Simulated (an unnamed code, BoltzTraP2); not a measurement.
**Ga2O3: band edges, effective masses and transport**

How do electrons and holes move in Ga2O3? Find the band edges, their curvature and the transport coefficients against doping.

Calculated with the unnamed code; DFT PBEsol, scalar-relativistic, plane waves, PAW.

**What experiment says.**

“Theoretical and experimental investigation of optical absorption anisotropy in beta-Ga2O3” (2015, arxiv:1511.02601) reports for Ga2O3, monoclinic beta, by polarised optical absorption, Tauc extrapolation (nominally undoped (-201) EFG wafer, 0.65 mm thick, 300 K): band gap (optical absorption edge, E parallel to [102]) 4.52 eV [Absorption onset of a 0.65 mm thick n-type (-201) wafer, a different sample from the E||c …].

“Cd acceptors in Ga2O3, an atomistic view” (2019, arxiv:1908.09569) quotes from earlier work for Ga2O3, beta, monoclinic (bulk crystal): effective mass (electron, conduction band minimum at Gamma) 0.28 m_e [literature value quoted in passing in the theory part; direction and method not stated].

### 1. Set-up

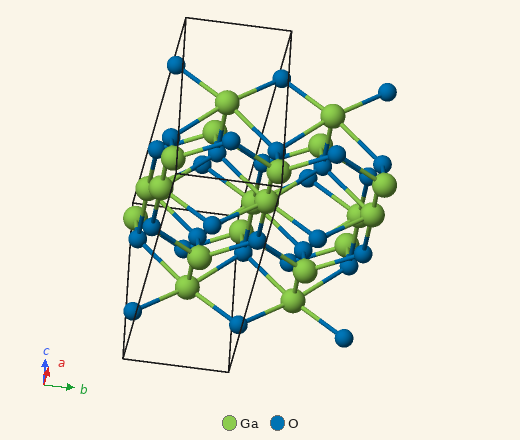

The cell as given, from a free direction (gallium green, oxygen blue). 1×2×1 cells are drawn. This picture shows the conventional cell, with its axes. Some periodic images of atoms are drawn too.

### 2. A first look on a coarse mesh

A coarse mesh with broad smearing shows cheaply whether there is a gap and how far the cell is from rest. The later settings follow from it.

input.yaml

```yaml
crystal:
  lattice:
    - [6.107, -1.51855, 0.0]
    - [6.107, 1.51855, 0.0]
    - [-1.385989, 0.0, 5.630009]
  atoms:
    - { symbol: Ga, position: [0.0905, 0.0905, 0.7946] }
    - { symbol: Ga, position: [0.9095, 0.9095, 0.2054] }
    - { symbol: Ga, position: [0.65866, 0.65866, 0.31402] }
    - { symbol: Ga, position: [0.34134, 0.34134, 0.68598] }
    - { symbol: O, position: [0.1645, 0.1645, 0.1098] }
    - { symbol: O, position: [0.8355, 0.8355, 0.8902] }
    - { symbol: O, position: [0.1733, 0.1733, 0.5632] }
    - { symbol: O, position: [0.8267, 0.8267, 0.4368] }
    - { symbol: O, position: [0.4959, 0.4959, 0.2566] }
    - { symbol: O, position: [0.5041, 0.5041, 0.7434] }
kpoints:
  mp_grid: { grid: [6, 6, 4] }
hamiltonian:
  xc: pbesol
scf:
  occupations: { method: gaussian, width: 0.05 }
output:
  forces: true
  stress: true
  eigenvalues: true
```

The run is started by

```
$ dft run input.yaml --threads 4 --pin off --max-ram 16384MiB --backend cpu --events-out ev --progress --plain --runs-dir out
```

Numbers of over 12 decimals in the logs are rounded to 6 here.

The log of the run:

```text
basis.fft_grid_basis auto: the FFT boxes are laid along the combinations [[1, -1, 0], [0, 1, 0], [0, 0, 1]] of the cell's own vectors, 3.037, 6.293 and 5.798 Å long. The dense box has 24×45×40 points. Along the cell's own vectors, as sized, it would have 45×45×40, 1.88 times as many. Of the 4 symmetry operations that the crystal satisfies within crystal.symmetry.tolerance (time reversal apart; of a slab, those that k [...]
Engine: dft, aarch64-unknown-linux-gnu
Pseudopotentials: kind: paw
Pseudopotential: Ga, paw, valence charge 13, recommended cutoff 420 eV (normal), Ga.paw
Pseudopotential: O, paw, valence charge 6, recommended cutoff 420 eV (normal), O.paw
Functional definition: PBEsol
  exchange = pbesol_x
  correlation = pbesol_c
Crystal: 10 atoms, lattice volume = 104.423 Å³
Basis set: ecut = 420 eV, 2037 PW (Γ), FFT grids on a1−a2, a2, a3, exchange–correlation on 48×90×80 points (8 copies of the dense FFT grid, shifted against one another)
Bands: 54, of which v1, the nominal top of the filled ones, is band 44 counted from 1 (43 counted from 0)
Symmetry: 4 space group operations
Space group: C2/m (ITA 12), of the structure as read, at distance tolerance 4.7e-5 Å
k-points: 47 of 144
Non-local potential: Ga, projectors of the file, l = 0: 2, l = 1: 2, l = 2: 3, l = 3: 1
Non-local potential: O, projectors of the file, l = 0: 2, l = 1: 2, l = 2: 1
PAW form: soft (Blöchl's): semilocal exchange-correlation on the pseudo side does not see the compensation charge
PAW frozen core: Ga, regenerated for the run's functional, and the local potential with it (the file was generated under x = pbe(κ = 0.804, μ = 0.219515), c = pbe(β = 0.066725))
PAW frozen core: O, regenerated for the run's functional, and the local potential with it (the file was generated under x = pbe(κ = 0.804, μ = 0.219515), c = pbe(β = 0.066725))
PAW one-centre angular grid: Ga, 590 points (default); XC on 64 Gauss nodes
PAW one-centre angular grid: O, 110 points (default); XC on 64 Gauss nodes
Initial density: superposition of atomic densities (neutral atoms: chi_scale 0, normalization atom), corrected by the library's trained network
Initial wavefunctions: pseudopotential atomic-orbital guess
Functional: x = pbesol(κ = 0.804, μ = 0.123457), c = pbesol(β = 0.046)
SCF iter   1: F=—  HF=-18341.877945 eV  |F-HF|=—  |Δ(HF+E_count)|=         —  Δρ=1.64e-2  dr2=2.15e-1  ethr=1.77e-3  ⟨swp⟩=6.0  Hψ=9347  notcnv=0  defer=27
preconditioner: auto → Resta (q_TF=auto, 2.652 Å⁻¹)  ε∞=4.7  [insulator: Δε(μ)=2.208 eV  Ē_g=17.670 eV  σ=0.050 eV  W_gap=1.00  n_scr=34 (ndim 8)  ℏωp=34.1 eV  f_vac=0.014  D(μ)=0.00/eV (n_scr^D=0)  ε∞_Penn≈4.7]
SCF iter   2: F=—  HF=-18341.815203 eV  |F-HF|=—  |Δ(HF+E_count)|=   6.27e-2  Δρ=2.14e-3  dr2=2.73e-3  ethr=2.44e-4  ⟨swp⟩=2.0  Hψ=3892  notcnv=0  defer=184
SCF iter   3: F=—  HF=-18341.815264 eV  |F-HF|=—  |Δ(HF+E_count)|=   6.11e-5  Δρ=1.12e-3  dr2=8.62e-4  ethr=3.10e-6  ⟨swp⟩=2.2  Hψ=3601  notcnv=0  defer=90
automatic band count: iteration 3 solves 52 bands in place of 54: the levels show a gap, and the empty bands left out lie too high to hold charge; the band table lists the bands solved (type scf.n_extra_bands for more)
SCF iter   4: F=—  HF=-18341.815450 eV  |F-HF|=—  |Δ(HF+E_count)|=   1.86e-4  Δρ=4.37e-4  dr2=1.55e-4  ethr=9.79e-7  ⟨swp⟩=2.3  Hψ=4340  notcnv=0  defer=90
SCF iter   5: F=—  HF=-18341.815390 eV  |F-HF|=—  |Δ(HF+E_count)|=   5.94e-5  Δρ=1.12e-4  dr2=1.20e-5  ethr=1.76e-7  ⟨swp⟩=2.0  Hψ=4131  notcnv=0  defer=90
SCF iter   6: F=—  HF=-18341.815454 eV  |F-HF|=—  |Δ(HF+E_count)|=   6.37e-5  Δρ=1.97e-5  dr2=3.25e-7  ethr=1.37e-8  ⟨swp⟩=2.0  Hψ=4422  notcnv=0  defer=90
SCF iter   7: F=—  HF=-18341.815454 eV  |F-HF|=—  |Δ(HF+E_count)|=   5.62e-8  Δρ=1.33e-5  dr2=1.37e-7  ethr=1.14e-10  ⟨swp⟩=8.4  Hψ=10541  notcnv=0
SCF iter   8: F=-18341.815454 eV  HF=-18341.815454 eV  |F-HF|=1.92e-9  |Δ(HF+E_count)|=   4.34e-8  Δρ=3.38e-6  dr2=1.03e-8  ethr=1.14e-10  ⟨swp⟩=4.1  Hψ=8741  notcnv=0
SCF 1 converged in 8 iterations: F = -18341.815454 eV  dr2 = 1.03e-8
  greatest PAW one-centre occupation: 0.998 electrons in one spin orbital (limit 2), on the Ga atom at site 3 (counted from 0), in its partial waves of l = 2
SCF converged after 8 iterations
Free energy (F): -18341.815454 eV
Harris-Foulkes:  -18341.815454 eV  (|F-HF|=1.92e-9)
Internal energy: -18341.815454 eV  (E = F + TS)
E sigma→0 (E₀):  -18341.815454 eV
Fermi energy:    9.250351 eV
--- Per-component energies (eV) ---
  E_band       = -101.453663
  E_kinetic    = 1517.698373
  E_local      = -9084.098318  (includes V_loc(G=0)·N_el)
  E_nonlocal   = 2026.988478
  E_hartree    = 4073.157582
  E_xc         = -705.301411
  E_vxc        = -787.375168  (∫ρ·V_xc dr)
  E_paw        = -8749.164589  (= ΣΔE_a)
  E_vpaw       = -1920.998562  (= ΣTr[D̂ρ^β])
  E_aug_tail   = 0.014257  (compensation charges beyond the density's cutoff)
  E_ewald      = -7424.773464
  E_core_change = 3.663639  (= ΣΔE_core)
  E_smearing   = -0.000000  (= −TS)
  E_closure    = -0.000000  (closes the sum)
  Σ components = -18341.815454   (vs F -18341.815454, Δ=0.00e0)
--- Forces (eV/Å), atoms counted from 1 ---
  atom   1  Ga     0.05849387    -0.00000000     0.06176909
  atom   2  Ga    -0.05849387     0.00000000    -0.06176909
  atom   3  Ga    -0.01649464    -0.00000000     0.05632924
  atom   4  Ga     0.01649464     0.00000000    -0.05632924
  atom   5  O      0.08722299     0.00000000    -0.04392807
  atom   6  O     -0.08722299    -0.00000000     0.04392807
  atom   7  O      0.02325463     0.00000000    -0.05894285
  atom   8  O     -0.02325463    -0.00000000     0.05894285
  atom   9  O      0.11734349    -0.00000000     0.02726600
  atom  10  O     -0.11734349     0.00000000    -0.02726600
  max |Σ_I F_I| component: 6.94e-18 eV/Å
--- Stress (GPa, compression-positive) ---
        2.545685       0.000000       0.043966
        0.000000       2.864442      -0.000000
        0.043966      -0.000000       2.063682
  P = ⅓ Tr σ = 2.4913 GPa (24.913 kbar)
--- Band table (eV; the first three rows and the last of 47) ---
  k-point 0: bands = [... 40 lower, 7.4218, 7.6056, 7.7962, 8.0678, 10.4224, 13.7267, 14.7137, 14.7976, ... 4 higher]
  k-point 1: bands = [... 40 lower, 7.4392, 7.5172, 7.6096, 7.8166, 11.3672, 13.8994, 14.5564, 14.9308, ... 4 higher]
  k-point 2: bands = [... 40 lower, 7.4216, 7.4539, 7.5842, 7.7772, 12.8103, 12.9358, 14.7652, 15.2505, ... 4 higher]
  k-point 46: bands = [... 40 lower, 7.4452, 7.4754, 7.4878, 8.0783, 13.2305, 13.3421, 14.2808, 14.5833, ... 4 higher]
```

Run time: 4.2 s. Hardware: 4 threads of Arm Neoverse V1, shared host; peak memory 0.55 GiB.

In the SCF lines HF is the Harris–Foulkes energy and dr2 the Hartree energy of the density residual, in eV; the loop may stop once dr2 is under the threshold and the program's other checks hold. Hψ counts applications of the Hamiltonian.

This step gave:

```
free energy                         : -18341.8155 eV
pressure                            : 2.491 GPa
energy per atom                     : -1834.1815 eV
volume per atom                     : 10.44 Å³/atom
VBM k                               : -0.5, -0.5, -0.5
CBM k                               : 0, 0, 0
gap on the ground-state mesh        : 2.344 eV
direct gap on the ground-state mesh : 2.355 eV
```

Force by atom:

| atom | x (eV/Å) | y (eV/Å) | z (eV/Å) | size |
| --- | --- | --- | --- | --- |
| Ga1 | 0.058 | 0.000 | 0.062 | 0.085 |
| Ga2 | -0.058 | 0.000 | -0.062 | 0.085 |
| Ga3 | -0.016 | 0.000 | 0.056 | 0.059 |
| Ga4 | 0.016 | 0.000 | -0.056 | 0.059 |
| O5 | 0.087 | 0.000 | -0.044 | 0.098 |
| O6 | -0.087 | 0.000 | 0.044 | 0.098 |
| O7 | 0.023 | 0.000 | -0.059 | 0.063 |
| O8 | -0.023 | 0.000 | 0.059 | 0.063 |
| O9 | 0.117 | 0.000 | 0.027 | 0.120 |
| O10 | -0.117 | 0.000 | -0.027 | 0.120 |

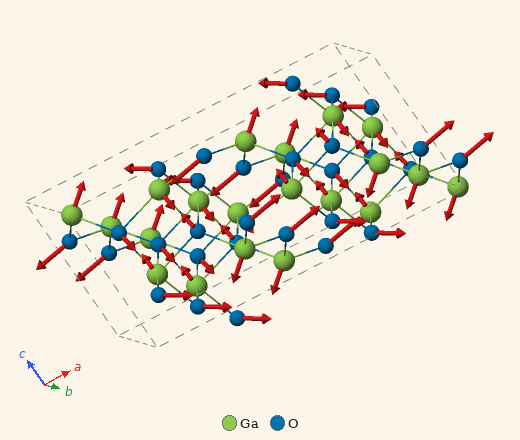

Force as arrows, the longest 0.120 eV/Å. 1×2×1 conventional cells are drawn. Some periodic images of atoms are drawn too.

The cell starts compressed (2.5 GPa), and the mesh shows a gap of 2.34 eV.

(Continued in part 2 of 4.)

[Launcher and loader lines and one remark on files are left out of these logs.]

[Logs are printed without paths, hosts, clocks, repeated set-up lines and the standing remarks that a program may print on its own settings, such as how far it seeks lower states.]

[Hosts, paths, dates, database ids (printed as entryN), source tags and the programs' standing remarks are cut or masked in the printed files.]
